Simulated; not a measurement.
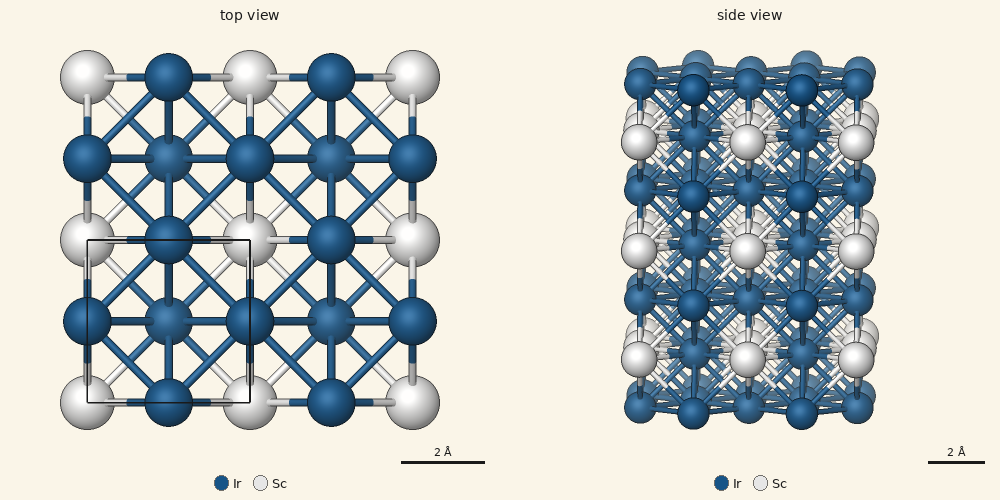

ScIr3(100) (Pm-3m bulk, the cell from a database of computed structures, not from a measurement, 7 atomic planes (those closer than 0.6 Å count as one), 12 Å, Ir-terminated, slab composition Ir11Sc3), seen from above and from the side.

All numbers here come from DFT PBE, scalar-relativistic, plane waves, PAW. Cutoff 420 eV, 15 × 15 k-points, Gaussian smearing 0.1 eV, dipole correction. The slab is a cut without reconstruction beyond its cell, at the source's lattice constants, with its lower half held fixed and the rest relaxed. No spin polarisation. Spin–orbit coupling is left out; with Ir it can shift levels and gaps. The run warns that the functional's potential is rough in the thin density of the vacuum, where the tip is; weak contrasts and barriers may feel it.

Model: Tersoff–Hamann, s-wave tip, no tip–sample forces. Bias windows are sharp sums over the levels of the k mesh.

The calculation's input:

```yaml
crystal:
  lattice:
    - [3.9276704, 0.0, 0.0]
    - [0.0, 3.9276704, 0.0]
    - [0.0, 0.0, 28.7830110248]
  atoms:
    - { symbol: Ir, position: [0.5, 0.0, 0.2953130926] }
    - { symbol: Ir, position: [0.0, 0.5, 0.2953130926] }
    - { symbol: Sc, position: [0.0, 0.0, 0.3635420617] }
    - { symbol: Ir, position: [0.5, 0.5, 0.3635420617] }
    - { symbol: Ir, position: [0.5, 0.0, 0.4317710309] }
    - { symbol: Ir, position: [0.0, 0.5, 0.4317710309] }
    - { symbol: Sc, position: [0.0, 0.0, 0.500772363] }
    - { symbol: Ir, position: [0.5, 0.5, 0.5010843557] }
    - { symbol: Ir, position: [0.5, 0.0, 0.5699144701] }
    - { symbol: Ir, position: [0.0, 0.5, 0.5699144701] }
    - { symbol: Sc, position: [0.0, 0.0, 0.6385079319] }
    - { symbol: Ir, position: [0.5, 0.5, 0.6384747329] }
    - { symbol: Ir, position: [0.5, 0.0, 0.704470499] }
    - { symbol: Ir, position: [0.0, 0.5, 0.704470499] }
basis:
  ecutwfc: 420
  fft_grid_basis: typed
kpoints:
  mp_grid: { grid: [15, 15, 1] }
hamiltonian:
  xc: pbe
scf:
  occupations: { method: gaussian, width: 0.1 }
output:
  forces: true
  eigenvalues: true
  band_densities:
    - { e_range: [-2.0, -1.0] }
    - { e_range: [-1.0, -0.5] }
    - { e_range: [-0.5, -0.25] }
    - { e_range: [-0.25, 0.0] }
    - { e_range: [0.0, 0.25] }
    - { e_range: [0.25, 0.5] }
    - { e_range: [0.5, 1.0] }
    - { e_range: [1.0, 1.5] }
  band_residual_tolerance: 1.0e-05
  write_potential: true
  elf: true
  write_density: true
  volumetric_format: npy
efield:
  axis: 3
  dipole_correction: true
  ramp_width: 0.04
checkpoint:
  read: start.run
  write: ck
  compress: false
  write_wavefunctions: false
  write_every: 100000
```

Run with:

```sh
dft run input.yaml --threads 2 --pin off --max-ram 4423MiB --backend cpu --events-out ev --progress --plain --runs-dir out
```

Run time of this step alone (it restarts from the relaxed density): 4.7 min on 2 threads of Intel(R) Xeon(R) Processor @ 2.50GHz (Skylake/Cascade Lake) (shared host), peak memory 1.9 GiB.

Question: Predict the constant-height image 4.5 Å above the topmost atom at −0.50 V.

Answer: The brightest spots lie over the sites above the Ir atoms 1.9 Å below the top plane; the darkest points are over the sites above the Sc atoms 1.9 Å below the top plane. The brightest point carries 2.3 times the current of the darkest.

Question: Predict the constant-height image 4.5 Å above the topmost atom at +0.50 V.

Answer: The brightest spots lie over the sites above the Ir atoms 1.9 Å below the top plane; the darkest points are over the sites above the Sc atoms 1.9 Å below the top plane. The brightest point carries 1.8 times the current of the darkest.

The computed images, with the atoms seen from above drawn over one corner (deeper ones smaller):

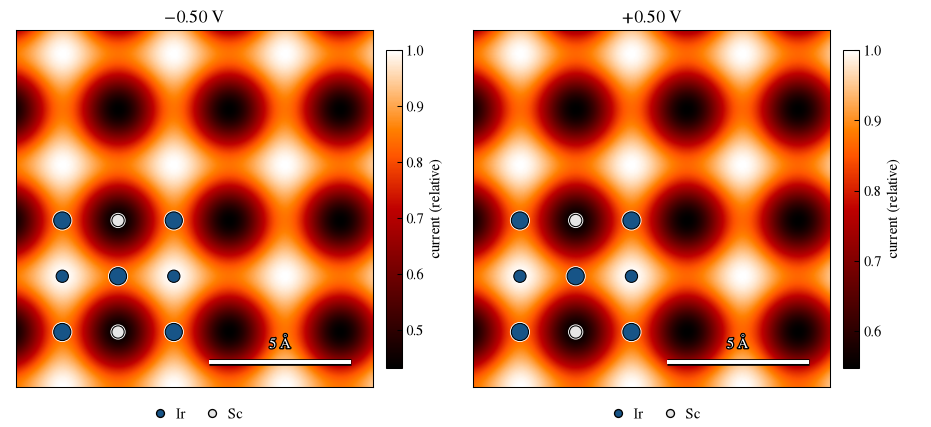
